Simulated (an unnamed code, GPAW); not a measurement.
**Polarisability and absorbance of two-dimensional ZnF2 (model structure)**

Wanted: the polarisability per area and the absorbance of a ZnF2 (model structure) sheet. The structure is a model built here, which may or may not match a known phase. The cell is first relaxed with the unnamed code.

Calculated with GPAW 26.7.0; DFT, PBE, plane-wave PAW (GPAW data sets), scalar-relativistic, RPA, optical limit.

**1. Starting point**

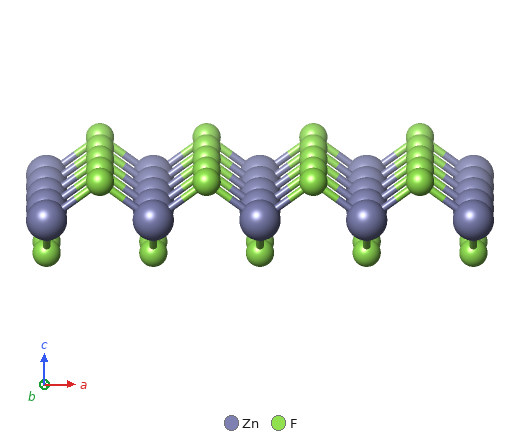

The starting structure, seen nearly edge on (zinc blue, fluorine green). 4×4×1 cells are drawn. Some periodic images of atoms are drawn too.

The cell holds 3 atoms: 1 Zn and 2 F. Cell: a = 2.781 Å, b = 2.781 Å, c = 27.809 Å, α = 90.0°, β = 90.0°, γ = 90.0°. All Cl replaced by F in a single layer of ZnCl2. Vacuum lies along c. The height across the vacuum is the one that the program set for its solve, not the one typed.

Structure file:

```cif
data_structure
_symmetry_space_group_name_H-M 'P 1'
_symmetry_Int_Tables_number 1
_cell_length_a 2.7807
_cell_length_b 2.7807
_cell_length_c 27.8094
_cell_angle_alpha 90.000
_cell_angle_beta 90.000
_cell_angle_gamma 90.000
_cell_volume 215.03
loop_
_atom_site_label
_atom_site_type_symbol
_atom_site_fract_x
_atom_site_fract_y
_atom_site_fract_z
_atom_site_occupancy
Zn1 Zn 0.00000 0.00000 0.33563 1
F2 F 0.50000 0.00000 0.37168 1
F3 F 0.00000 0.50000 0.29959 1
```

**2. Relaxation**

Spectra hang on bond lengths, so the cell is first brought to its minimum.

This step: DFT, PBE, plane-wave PAW, default files, scalar-relativistic, relaxation (unnamed code).

Contents of input.yaml:

```yaml
crystal:
  lattice:
    - [2.78067485, 0.0, 0.0]
    - [0.0, 2.78067485, 0.0]
    - [0.0, 0.0, 18.6675]
  atoms:
    - { symbol: Zn, position: [0.0, 0.0, 0.5] }
    - { symbol: F, position: [0.5, 0.0, 0.55369536] }
    - { symbol: F, position: [0.0, 0.5, 0.44630464] }
  periodic: [true, true, false]
kpoints:
  mp_grid: { grid: [8, 8, 1] }
scf:
  occupations: { method: fermi_dirac, width: 0.05 }
hamiltonian:
  xc: pbe
output:
  forces: true
  stress: true
relax:
  f_tol: 0.02
  max_steps: 50
  cell: {}
```

The run is started by

```console
> dft run input.yaml --threads 1 --pin off --max-ram 4096MiB --backend cpu --events-out ev --progress --plain --runs-dir out
```

Numbers of over 12 decimals in the logs are rounded to 6 here.

Output:

```text
Warning: crystal.periodic: the lattice vector that does not repeat stood 0.000° off the slab's normal, 18.668 Å along it as the deck builds it. The run solves the slab on a vector along the normal, 27.809 Å long, with every atom where it was (on the deck's vector they left 16.66 Å outside them, and the widest stretch free of ions among them is 1.00 Å). A fractional position that the run reports is one of the run's ce [...]
crystal.periodic: the lattice vector that does not repeat stood 0.000° off the slab's normal, 18.668 Å along it as the deck builds it. The run solves the slab on a vector along the normal, 27.809 Å long, with every atom where it was (on the deck's vector they left 16.66 Å outside them, and the widest stretch free of ions among them is 1.00 Å). A fractional position that the run reports is one of the run's cell, which [...]
Engine: dft, aarch64-unknown-linux-gnu
Pseudopotentials: kind: paw
Pseudopotential: Zn, paw, valence charge 12, recommended cutoff 420 eV (normal), Zn.paw
Pseudopotential: F, paw, valence charge 7, recommended cutoff 420 eV (normal), F.paw
Functional definition: PBE
  parameter kappa = 0.804
  parameter beta = 0.066725
  exchange = pbe_x(kappa = kappa, mu = beta*pi^2/3)
  correlation = pbe_c(beta = beta)
Crystal: 3 atoms, lattice volume = 215.027 Å³
Basis set: ecut = 420 eV, 4273 PW (Γ), exchange–correlation on 40×40×384 points (8 copies of the dense FFT grid, shifted against one another)
Bands: 17, of which v1, the nominal top of the filled ones, is band 13 counted from 1 (12 counted from 0)
Symmetry: 8 space group operations
Space group: P-4m2 (ITA 115), of the structure as read, at distance tolerance 6.0e-5 Å
k-points: 15 of 64
Non-local potential: Zn, projectors of the file, l = 0: 2, l = 1: 2, l = 2: 3, l = 3: 1
Non-local potential: F, projectors of the file, l = 0: 2, l = 1: 2, l = 2: 1
PAW form: soft (Blöchl's): semilocal exchange-correlation on the pseudo side does not see the compensation charge
PAW one-centre angular grid: Zn, 590 points (default); XC on 64 Gauss nodes
PAW one-centre angular grid: F, 110 points (default); XC on 64 Gauss nodes
Initial density: superposition of atomic densities (neutral atoms: chi_scale 0, normalization atom), corrected by the library's trained network
Initial wavefunctions: pseudopotential atomic-orbital guess
Functional: x = pbe(κ = 0.804, μ = 0.219515), c = pbe(β = 0.066725)
SCF iter   1: F=—  HF=-4934.534027 eV  |F-HF|=—  |Δ(HF+E_count)|=         —  Δρ=1.28e-3  dr2=4.79e-3  ethr=1.77e-3  ⟨swp⟩=9.9  Hψ=1980  notcnv=0
preconditioner: auto → none  [insulator: Δε(μ)=4.426 eV  Ē_g=16.469 eV  σ=0.050 eV  W_gap=1.00  n_scr=16 (ndim 8)  ℏωp=12.9 eV  f_vac=0.831  D(μ)=0.00/eV (n_scr^D=0)  ε∞_Penn≈1.6]
SCF iter   2: F=—  HF=-4934.534828 eV  |F-HF|=—  |Δ(HF+E_count)|=   8.02e-4  Δρ=7.91e-4  dr2=9.67e-4  ethr=1.84e-5  ⟨swp⟩=3.5  Hψ=801  notcnv=0
SCF iter   3: F=—  HF=-4934.535593 eV  |F-HF|=—  |Δ(HF+E_count)|=   7.64e-4  Δρ=3.47e-4  dr2=2.16e-4  ethr=3.72e-6  ⟨swp⟩=2.4  Hψ=507  notcnv=0
SCF iter   4: F=—  HF=-4934.536181 eV  |F-HF|=—  |Δ(HF+E_count)|=   5.89e-4  Δρ=8.90e-5  dr2=1.42e-5  ethr=8.32e-7  ⟨swp⟩=4.0  Hψ=656  notcnv=0
SCF iter   5: F=—  HF=-4934.536080 eV  |F-HF|=—  |Δ(HF+E_count)|=   1.01e-4  Δρ=3.56e-5  dr2=1.56e-6  ethr=5.46e-8  ⟨swp⟩=3.3  Hψ=663  notcnv=0
SCF iter   6: F=-4934.536081 eV  HF=-4934.536081 eV  |F-HF|=7.86e-8  |Δ(HF+E_count)|=   1.14e-6  Δρ=7.46e-6  dr2=6.52e-8  ethr=3.85e-10  ⟨swp⟩=5.3  Hψ=1541  notcnv=0
SCF 1 converged in 6 iterations: F = -4934.536081 eV  dr2 = 6.52e-8
  greatest PAW one-centre occupation: 0.991 electrons in one spin orbital (limit 2), on the Zn atom at site 0 (counted from 0), in its partial waves of l = 2
relax step   1: F+E_penalty+E_count = -4934.53608118 eV  Δ(F+E_penalty+E_count) = +0.000e0 eV  max|allowed force component| = 5.294e0 eV/Å  Δτ_max = 0.0000 Å  P = +27.765 N/m  Ω = 215.027 Å³  fix = [c, alpha, beta]  reactions: c +0.000 N/m  (6 SCF iters, dr2 threshold 1.00e-7 eV, accepted)
Crystal: 3 atoms, lattice volume = 236.500 Å³
Basis set: ecut = 420 eV, 4561 PW (Γ), exchange–correlation on 40×40×384 points (8 copies of the dense FFT grid, shifted against one another)
Initial density: handed on by an earlier stage of this run
Initial wavefunctions: those handed on with the density
iter 1 solved again at ethr=3.21e-4 eV; its pass at ethr=3.10e-3 eV (dr2=8.35e-2 eV) is discarded
SCF iter   1: F=—  HF=-4935.818426 eV  |F-HF|=—  |Δ(HF+E_count)|=         —  Δρ=7.61e-3  dr2=8.23e-2  ethr=3.21e-4  ⟨swp⟩=2.4  Hψ=2034  notcnv=0
preconditioner: auto → none  [insulator: Δε(μ)=4.274 eV  Ē_g=15.552 eV  σ=0.050 eV  W_gap=1.00  n_scr=16 (ndim 8)  ℏωp=12.3 eV  f_vac=0.832  D(μ)=0.00/eV (n_scr^D=0)  ε∞_Penn≈1.6]
SCF iter   2: F=—  HF=-4935.795407 eV  |F-HF|=—  |Δ(HF+E_count)|=   2.30e-2  Δρ=3.11e-3  dr2=1.11e-2  ethr=3.17e-4  ⟨swp⟩=3.3  Hψ=579  notcnv=0
SCF iter   3: F=—  HF=-4935.792599 eV  |F-HF|=—  |Δ(HF+E_count)|=   2.81e-3  Δρ=8.74e-4  dr2=6.77e-4  ethr=4.28e-5  ⟨swp⟩=2.3  Hψ=500  notcnv=0
SCF iter   4: F=—  HF=-4935.793098 eV  |F-HF|=—  |Δ(HF+E_count)|=   4.99e-4  Δρ=3.55e-4  dr2=1.62e-4  ethr=2.60e-6  ⟨swp⟩=3.2  Hψ=563  notcnv=0
SCF iter   5: F=—  HF=-4935.793011 eV  |F-HF|=—  |Δ(HF+E_count)|=   8.72e-5  Δρ=1.07e-4  dr2=1.22e-5  ethr=6.21e-7  ⟨swp⟩=2.1  Hψ=441  notcnv=0
SCF iter   6: F=—  HF=-4935.793021 eV  |F-HF|=—  |Δ(HF+E_count)|=   9.72e-6  Δρ=1.89e-5  dr2=4.95e-7  ethr=4.69e-8  ⟨swp⟩=3.0  Hψ=516  notcnv=0
SCF iter   7: F=-4935.793021 eV  HF=-4935.793021 eV  |F-HF|=2.36e-8  |Δ(HF+E_count)|=   5.72e-7  Δρ=4.81e-6  dr2=2.45e-8  ethr=1.15e-9  ⟨swp⟩=5.9  Hψ=1211  notcnv=0
SCF 2 converged in 7 iterations: F = -4935.793021 eV  dr2 = 2.45e-8
  greatest PAW one-centre occupation: 0.990 electrons in one spin orbital (limit 2), on the Zn atom at site 0 (counted from 0), in its partial waves of l = 2
relax step   2: F+E_penalty+E_count = -4935.79302118 eV  Δ(F+E_penalty+E_count) = -1.257e0 eV  max|allowed force component| = 2.529e0 eV/Å  Δτ_max = 0.0394 Å  P = +13.555 N/m  Ω = 236.500 Å³  energy of the carried Pulay correction = -1.565e-2 eV  fix = [c, alpha, beta]  reactions: c +0.000 N/m  (7 SCF iters, dr2 threshold 3.00e-7 eV, accepted)
Crystal: 3 atoms, lattice volume = 259.000 Å³
Basis set: ecut = 420 eV, 4997 PW (Γ), exchange–correlation on 40×40×384 points (8 copies of the dense FFT grid, shifted against one another)
iter 1 solved again at ethr=2.17e-4 eV; its pass at ethr=3.10e-3 eV (dr2=5.65e-2 eV) is discarded
[...]
relax step   5: F+E_penalty+E_count = -4936.35771716 eV  Δ(F+E_penalty+E_count) = -3.816e-3 eV  max|allowed force component| = 7.450e-2 eV/Å  Δτ_max = 0.0134 Å  P = -0.050 N/m  Ω = 267.868 Å³  energy of the carried Pulay correction = -3.602e-2 eV  fix = [c, alpha, beta]  reactions: c -0.000 N/m  (6 SCF iters, dr2 threshold 3.00e-7 eV, accepted)
relax step   6: F+E_penalty+E_count = -4936.35973607 eV  Δ(F+E_penalty+E_count) = -2.019e-3 eV  max|allowed force component| = 3.432e-3 eV/Å  Δτ_max = 0.0125 Å  P = +0.001 N/m  Ω = 266.301 Å³  energy of the carried Pulay correction = -3.506e-2 eV  fix = [c, alpha, beta]  reactions: c +0.000 N/m  (5 SCF iters, dr2 threshold 3.00e-7 eV, accepted)
relax step   7: F+E_penalty+E_count = -4936.53285574 eV  Δ(F+E_penalty+E_count) = -1.731e-1 eV  max|allowed force component| = 3.650e-2 eV/Å  Δτ_max = 0.0000 Å  P = +3.171 N/m  Ω = 266.301 Å³  fix = [c, alpha, beta]  reactions: c +0.000 N/m  stress off target by 3.17e0 N/m on what of the cell is left free  SCF on the basis re-selected at this cell (its energy is not comparable with the rows above)  (9 SCF iters)
relax step   8: F+E_penalty+E_count = -4936.61233999 eV  Δ(F+E_penalty+E_count) = -7.948e-2 eV  max|allowed force component| = 4.540e-2 eV/Å  Δτ_max = 0.0521 Å  P = +1.653 N/m  Ω = 283.825 Å³  energy of the carried Pulay correction = -1.559e-2 eV  fix = [c, alpha, beta]  reactions: c +0.000 N/m  (6 SCF iters, dr2 threshold 3.00e-7 eV, accepted)
relax step   9: F+E_penalty+E_count = -4936.62563360 eV  Δ(F+E_penalty+E_count) = -1.329e-2 eV  max|allowed force component| = 7.548e-2 eV/Å  Δτ_max = 0.0848 Å  P = -0.431 N/m  Ω = 308.424 Å³  energy of the carried Pulay correction = -5.040e-2 eV  fix = [c, alpha, beta]  reactions: c -0.000 N/m  (7 SCF iters, dr2 threshold 3.00e-7 eV, accepted)
relax step  10: F+E_penalty+E_count = -4936.63044156 eV  Δ(F+E_penalty+E_count) = -4.808e-3 eV  max|allowed force component| = 1.785e-2 eV/Å  Δτ_max = 0.0018 Å  P = +0.001 N/m  Ω = 305.867 Å³  energy of the carried Pulay correction = -4.666e-2 eV  fix = [c, alpha, beta]  reactions: c +0.000 N/m  (5 SCF iters, dr2 threshold 3.00e-7 eV, accepted)
relax step  11: F+E_penalty+E_count = -4936.69647056 eV  Δ(F+E_penalty+E_count) = -6.603e-2 eV  max|allowed force component| = 1.444e-3 eV/Å  Δτ_max = 0.0000 Å  P = +0.762 N/m  Ω = 305.867 Å³  fix = [c, alpha, beta]  reactions: c +0.000 N/m  stress off target by 7.62e-1 N/m on what of the cell is left free  SCF on the basis re-selected at this cell (its energy is not comparable with the rows above)  (8 SCF iters)
relax step  12: F+E_penalty+E_count = -4936.70131270 eV  Δ(F+E_penalty+E_count) = -4.842e-3 eV  max|allowed force component| = 1.335e-4 eV/Å  Δτ_max = 0.0344 Å  P = +0.298 N/m  Ω = 315.085 Å³  energy of the carried Pulay correction = -6.148e-3 eV  fix = [c, alpha, beta]  reactions: c +0.000 N/m  (6 SCF iters, dr2 threshold 3.00e-7 eV, accepted)
relax step  13: F+E_penalty+E_count = -4936.69879183 eV  Δ(F+E_penalty+E_count) = +2.521e-3 eV  max|allowed force component| = 3.595e-3 eV/Å  Δτ_max = 0.0208 Å  P = +0.007 N/m  Ω = 320.705 Å³  energy of the carried Pulay correction = -1.067e-2 eV  fix = [c, alpha, beta]  reactions: c +0.000 N/m  (6 SCF iters, dr2 threshold 1.54e-7 eV, accepted)
relax step  14: F+E_penalty+E_count = -4936.71056985 eV  Δ(F+E_penalty+E_count) = -1.178e-2 eV  max|allowed force component| = 5.559e-4 eV/Å  Δτ_max = 0.0000 Å  P = +0.093 N/m  Ω = 320.705 Å³  fix = [c, alpha, beta]  reactions: c +0.000 N/m  stress off target by 9.28e-2 N/m on what of the cell is left free  SCF on the basis re-selected at this cell (its energy is not comparable with the rows above)  (7 SCF iters)
relax step  15: F+E_penalty+E_count = -4936.70970219 eV  Δ(F+E_penalty+E_count) = +8.677e-4 eV  max|allowed force component| = 8.633e-4 eV/Å  Δτ_max = 0.0071 Å  P = +0.006 N/m  Ω = 322.592 Å³  energy of the carried Pulay correction = -1.086e-3 eV  fix = [c, alpha, beta]  reactions: c +0.000 N/m  (6 SCF iters, dr2 threshold 1.49e-8 eV, accepted)
iter 1 solved again at ethr=3.94e-7 eV; its pass at ethr=3.10e-3 eV (dr2=1.03e-4 eV) is discarded
SCF iter   1: F=—  HF=-4936.709481 eV  |F-HF|=—  |Δ(HF+E_count)|=         —  Δρ=5.77e-5  dr2=5.22e-7  ethr=3.94e-7  ⟨swp⟩=4.3  Hψ=2649  notcnv=0
preconditioner: auto → none  [insulator: Δε(μ)=4.454 eV  Ē_g=14.222 eV  σ=0.050 eV  W_gap=1.00  n_scr=14 (ndim 8)  ℏωp=10.5 eV  f_vac=0.841  D(μ)=0.00/eV (n_scr^D=0)  ε∞_Penn≈1.5]
SCF iter   2: F=—  HF=-4936.710299 eV  |F-HF|=—  |Δ(HF+E_count)|=   8.18e-4  Δρ=2.89e-5  dr2=2.66e-7  ethr=2.01e-9  ⟨swp⟩=3.1  Hψ=598  notcnv=0
SCF iter   3: F=—  HF=-4936.710632 eV  |F-HF|=—  |Δ(HF+E_count)|=   3.33e-4  Δρ=1.39e-5  dr2=5.16e-8  ethr=1.02e-9  ⟨swp⟩=2.0  Hψ=420  notcnv=0
SCF iter   4: F=—  HF=-4936.710806 eV  |F-HF|=—  |Δ(HF+E_count)|=   1.74e-4  Δρ=9.41e-7  dr2=4.99e-10  ethr=1.98e-10  ⟨swp⟩=2.7  Hψ=542  notcnv=0
SCF iter   5: F=—  HF=-4936.710809 eV  |F-HF|=—  |Δ(HF+E_count)|=   2.93e-6  Δρ=4.10e-7  dr2=1.51e-10  ethr=1.92e-12  ⟨swp⟩=3.3  Hψ=579  notcnv=0
SCF iter   6: F=-4936.710810 eV  HF=-4936.710810 eV  |F-HF|=1.35e-7  |Δ(HF+E_count)|=   8.10e-7  Δρ=9.44e-8  dr2=8.88e-12  ethr=1.00e-12  ⟨swp⟩=5.9  Hψ=1624  notcnv=0
SCF 16 converged in 6 iterations: F = -4936.710810 eV  dr2 = 8.88e-12
relax step  16: F+E_penalty+E_count = -4936.71081003 eV  Δ(F+E_penalty+E_count) = -1.108e-3 eV  max|allowed force component| = 6.079e-4 eV/Å  Δτ_max = 0.0000 Å  P = +0.014 N/m  Ω = 322.592 Å³  fix = [c, alpha, beta]  reactions: c +0.000 N/m  stress off target by 1.36e-2 N/m on what of the cell is left free  SCF on the basis re-selected at this cell (its energy is not comparable with the rows above)  (6 SCF iters)
basis re-selected at this cell: Δ(F+E_penalty+E_count) = -1.108e-3 eV, ΔP = +0.008 N/m vs the last step (what re-selecting the basis moved, of the pressure what is left beyond the Pulay correction that the steps carried, after the strain that the cell walked since its last selection, with what the two solves' SCF thresholds leave and, on support functions, any second-order correction that the steps lacked; it is no m [...]
SCF converged after 6 iterations
Free energy (F): -4936.710810 eV
Harris-Foulkes:  -4936.710810 eV  (|F-HF|=1.35e-7)
Internal energy: -4936.710810 eV  (E = F + TS)
E sigma→0 (E₀):  -4936.710810 eV
Fermi energy:    -6.435438 eV
--- Per-component energies (eV) ---
  E_band       = -359.010344
  E_kinetic    = 541.361784
  E_local      = -35102.515253  (includes V_loc(G=0)·N_el)
  E_nonlocal   = 769.928448
  E_hartree    = 17113.385544
  E_xc         = -293.699487
  E_vxc        = -252.500796  (∫ρ·V_xc dr)
  E_paw        = -2236.622457  (= ΣΔE_a)
  E_vpaw       = -542.059389  (= ΣTr[D̂ρ^β])
  E_aug_tail   = 0.003805  (compensation charges beyond the density's cutoff)
  E_ewald      = 14271.446805
  E_smearing   = -0.000000  (= −TS)
  E_closure    = 0.000000  (closes the sum)
  Σ components = -4936.710810   (vs F -4936.710810, Δ=0.00e0)
--- Forces (eV/Å), atoms counted from 1 ---
  atom   1  Zn    -0.00000000     0.00000000    -0.00000000
  atom   2  F     -0.00000000     0.00000000    -0.00060788
  atom   3  F     -0.00000000     0.00000000     0.00060788
  max |Σ_I F_I| component: 1.97e-16 eV/Å
--- 2D stress c σ (N/m, compression-positive) ---
        0.013558       0.000000       0.000000
        0.000000       0.013558       0.000000
        0.000000       0.000000       0.000000
  P = ½ c Tr σ = 0.0136 N/m
--- Relaxed structure (12 steps of the walk, 12 accepted, 4 SCFs on fresh bases) ---
  F+E_penalty+E_count = -4936.71081003 eV   max|allowed force component| = 6.079e-4 eV/Å   (the final SCF, on the basis selected at the relaxed cell)
  cell:  # Å, volume = 322.5915 Å³
    - [3.405888, 0, 0]
    - [0, 3.405888, 0.0]
    - [0, 0.0, 27.809433]
  atoms:
    - { symbol: Zn, position: [0, 0, 0.335633] }
    - { symbol: F, position: [0.500000, 0, 0.368630] }
    - { symbol: F, position: [0, 0.500000, 0.302635] }
```

The job ended after 83 s (1 thread of Arm Neoverse V1, shared host; peak memory 0.43 GiB).

With the open boundary the program solves in a cell lengthened to 27.8 Å along the normal; volumes below are of that cell.

The steps of the relaxation:

| step | energy less that of the first step (eV) | largest force component (eV/Å) | volume (Å³) |
| --- | --- | --- | --- |
| 1 | 0.0000 | 5.2939 | 215.03 |
| 2 | -1.2569 | 2.5286 | 236.50 |
| 3 | -1.7670 | 0.7668 | 259.00 |
| 4 | -1.8178 | 0.2054 | 268.08 |
| 5 | -1.8216 | 0.0745 | 267.87 |
| 6 | -1.8237 | 0.0034 | 266.30 |
| 7* | -1.9968 | 0.0365 | 266.30 |
| 8 | -2.0763 | 0.0454 | 283.82 |
| 9 | -2.0896 | 0.0755 | 308.42 |
| 10 | -2.0944 | 0.0178 | 305.87 |
| 11* | -2.1604 | 0.0014 | 305.87 |
| 12 | -2.1652 | 0.0001 | 315.08 |
| 13 | -2.1627 | 0.0036 | 320.70 |
| 14* | -2.1745 | 0.0006 | 320.70 |
| 15 | -2.1736 | 0.0009 | 322.59 |
| 16* | -2.1747 | 0.0006 | 322.59 |

Relaxation steps marked * repeat the geometry before them on a plane-wave basis chosen anew for their cell, so energy and pressure can jump there.

Forces are held to the 8 operations that the run works with; a distortion that breaks them can't arise in this run.

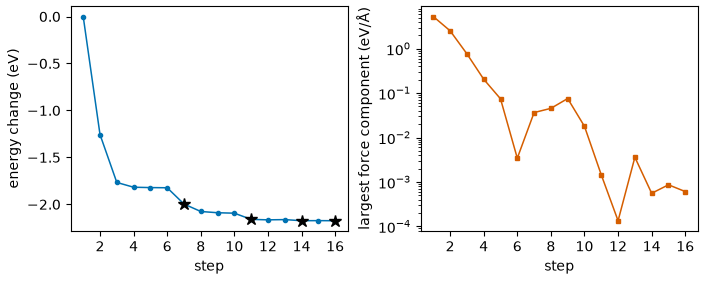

Energy and largest force along the relaxation. Stars mark steps on a basis chosen anew.

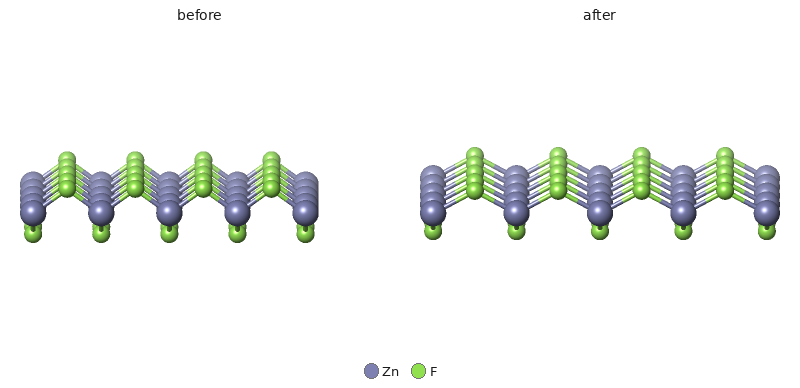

Before and after, at one scale.

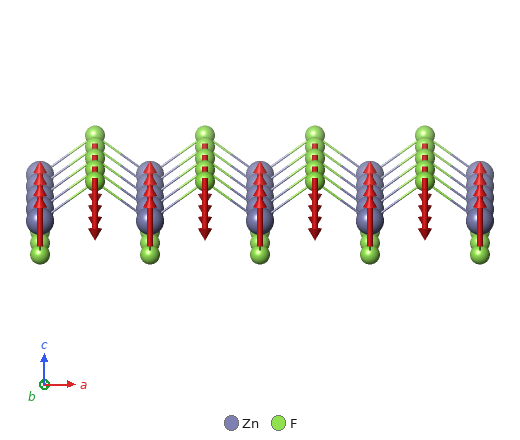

Displacements in the relaxation, exaggerated, measured against the changing cell; the longest in the cell stands for 0.08 Å. 4×4×1 cells are drawn. Some periodic images of atoms are drawn too.

| cell as run | before | after | change |
| --- | --- | --- | --- |
| a (Å) | 2.781 | 3.406 | +22.5 % |
| b (Å) | 2.781 | 3.406 | +22.5 % |

The atoms that moved most (Å, along periodic axes as changes of fractional coordinates times the final cell, across vacuum about the mean position):

| atom | dx | dy | dz | length |
| --- | --- | --- | --- | --- |
| F3 | 0.000 | 0.000 | 0.085 | 0.085 |
| F2 | 0.000 | 0.000 | -0.085 | 0.085 |

The relaxed structure:

```xyz
3
Lattice="3.4059 0.0000 0.0000 0.0000 3.4059 0.0000 0.0000 0.0000 27.8094" Properties=species:S:1:pos:R:3
Zn    0.0000    0.0000    9.3337
F     1.7029    0.0000   10.2514
F     0.0000    1.7029    8.4161
```

The relaxation ends with a largest force component of 6.1e-4 eV/Å.

[end of part 1 of 2]

[Machine, clock and banner lines and Python warnings are left out of the logs.]

[Logs are printed without paths, hosts, clocks, repeated set-up lines and the standing remarks that a program may print on its own settings, such as how far it seeks lower states.]

[Hosts, paths, dates, database ids (printed as entryN), source tags and the programs' standing remarks are cut or masked in the printed files.]
